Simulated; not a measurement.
# MgO (Fm-3m): scan of the energy under strain, by script

A script is to give a scan of the energy under strain; the system is MgO (Fm-3m).

The COD entry's cell or inner coordinates are ideal or old and differ from later refinements, so a difference from it is no clean test against experiment.

All numbers are computed with an electronic-structure code through its Python package. Level of theory: DFT PBE, plane waves, PAW.

### Step 1. The system

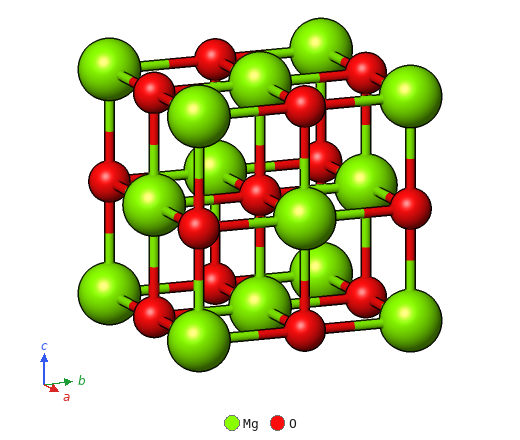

The starting structure, viewed slightly off an axis; magnesium green, oxygen red. The cell is the conventional one. Atoms on cell faces are repeated.

No structure file is read: the coordinates are typed or built in the script.

### Step 2. The code

File strain_mgo.py:

```python
'''Energy of MgO under rhombohedral strain, ions carried with the cell.'''

import dft as az
import numpy as np
from tabulate import tabulate

params = {
    'ecut': 470,
    'smearing': 'fermi_dirac',
    'sigma': 0.05,
    'mesh': (8, 8, 8),
}

VECTORS = np.array([
    [0.0, 2.1085, 2.1085],
    [2.1085, 0.0, 2.1085],
    [2.1085, 2.1085, 0.0],
])
SITES = [
    ('Mg', [0.0, 0.0, 0.0]),
    ('O', [0.5, 0.5, 0.5]),
]


def build(cell):
    crystal = az.Crystal(lattice=az.Lattice.of(cell))
    for symbol, position in SITES:
        crystal = crystal.atom(symbol, position)
    return crystal


def main() -> None:
    # clamped ions: the fractional positions stay as typed
    values = np.linspace(-0.02, 0.02, 7)
    energies = []
    for d in values:
        strain = d / 2 * (np.ones((3, 3)) - np.eye(3))
        cell = VECTORS @ (np.eye(3) + strain)
        calc = (
            build(cell).calculation()
            .functional(az.Functional.PBE)
            .basis(params['ecut'])
            .occupations(params['smearing'], width=params['sigma'])
            .kpoints(*params['mesh'])
        )
        r = calc.run().report
        energies.append(r['free_energy_ev'] / len(SITES))
        print(f'd = {d:+.4f}  F = {energies[-1]:.5f} eV/atom')
    energies = np.array(energies)

    print(tabulate(zip(values, 1000 * (energies - energies.min())), headers=['strain', 'dE (meV/atom)'], floatfmt='.3f'))
    curvature = 2 * np.polyfit(values, energies, 3)[1]
    volume = abs(np.linalg.det(VECTORS)) / len(SITES)
    print(f'd2E/dd2 over the volume: {curvature / volume * 160.21766:.1f} GPa')


if __name__ == '__main__':
    main()
```

### Step 3. The input behind the calls

The package turns the script's settings into the engine's input (first run):

```yaml
crystal:
  lattice:
    - [-0.04217, 2.087415, 2.087415]
    - [2.087415, -0.04217, 2.087415]
    - [2.087415, 2.087415, -0.04217]
  atoms:
    - { symbol: Mg, position: [0.0, 0.0, 0.0] }
    - { symbol: O, position: [0.5, 0.5, 0.5] }
basis:
  ecutwfc: 470.0
kpoints:
  mp_grid:
    grid: [8, 8, 8]
hamiltonian:
  xc: pbe
scf:
  occupations:
    method: fermi_dirac
    width: 0.05
```

### Step 4. The run

On the command line:

```bash
$ python strain_mgo.py
```

Output:

```text
d = -0.0200  F = -1247.06380 eV/atom
d = -0.0133  F = -1247.06661 eV/atom
d = -0.0067  F = -1247.06831 eV/atom
d = +0.0000  F = -1247.06888 eV/atom
d = +0.0067  F = -1247.06830 eV/atom
d = +0.0133  F = -1247.06655 eV/atom
d = +0.0200  F = -1247.06360 eV/atom
  strain    dE (meV/atom)
--------  ---------------
  -0.020            5.081
  -0.013            2.274
  -0.007            0.575
   0.000            0.000
   0.007            0.581
   0.013            2.335
   0.020            5.283
d2E/dd2 over the volume: 442.7 GPa
```

It took 5.1 s on 1 thread of Arm Neoverse V2, shared host; peak memory 0.34 GiB.

### Step 5. Inputs of later runs

The engine's inputs for some of the other runs:

Run 2, against run 1:

```diff
@@ -3,3 +3,3 @@
-    - [-0.04217, 2.087415, 2.087415]
-    - [2.087415, -0.04217, 2.087415]
-    - [2.087415, 2.087415, -0.04217]
+    - [-0.02811333333333333, 2.094443333333333, 2.094443333333333]
+    - [2.094443333333333, -0.02811333333333333, 2.094443333333333]
+    - [2.094443333333333, 2.094443333333333, -0.02811333333333333]
```

Run 4, against run 1:

```diff
@@ -3,3 +3,3 @@
-    - [-0.04217, 2.087415, 2.087415]
-    - [2.087415, -0.04217, 2.087415]
-    - [2.087415, 2.087415, -0.04217]
+    - [0.0, 2.1085, 2.1085]
+    - [2.1085, 0.0, 2.1085]
+    - [2.1085, 2.1085, 0.0]
```

Run 6, against run 1:

```diff
@@ -3,3 +3,3 @@
-    - [-0.04217, 2.087415, 2.087415]
-    - [2.087415, -0.04217, 2.087415]
-    - [2.087415, 2.087415, -0.04217]
+    - [0.02811333333333333, 2.1225566666666666, 2.1225566666666666]
+    - [2.1225566666666666, 0.02811333333333333, 2.1225566666666666]
+    - [2.1225566666666666, 2.1225566666666666, 0.02811333333333333]
```

### Step 6. Run by run

One row for each of the 7 runs:

```tsv
run	strain	energy from run 4 (meV/atom)	SCF cycles	CPU time (s)
1	-0.020	5.08	6	0.78
2	-0.013	2.27	6	0.67
3	-0.007	0.58	6	0.67
4	0.000	0.00	6	0.37
5	0.007	0.58	6	0.64
6	0.013	2.33	6	0.64
7	0.020	5.28	6	0.66
```

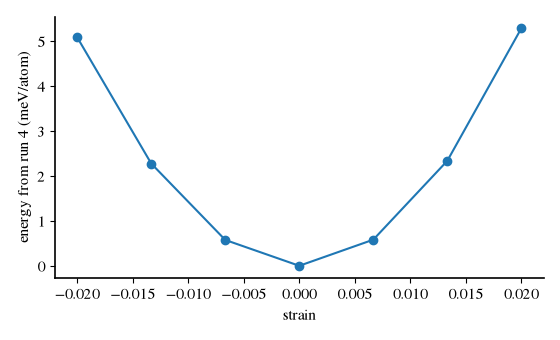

Energy against strain; lines join the points.

### Step 7. What came out

| quantity | value |
| --- | --- |
| curvature under the strain | 442.7 GPa |
| runs compared | 7 |
| range of energy | 5.28 meV/atom |
| lowest point, strain | 0.000 |

**Reading.** Against the unstrained cell the energy per atom changes by +5.08 meV at one end of the scan and +5.28 meV at the other, and its second derivative over the volume is 442.7 GPa. The curvature belongs to this strain pattern and to the cell's stress; it equals a single elastic constant only for simple patterns. Of the deposited cell: the entry's cell lengths or inner coordinates differ somewhat from later room-temperature determinations. The ions keep their fractional positions (clamped ions).
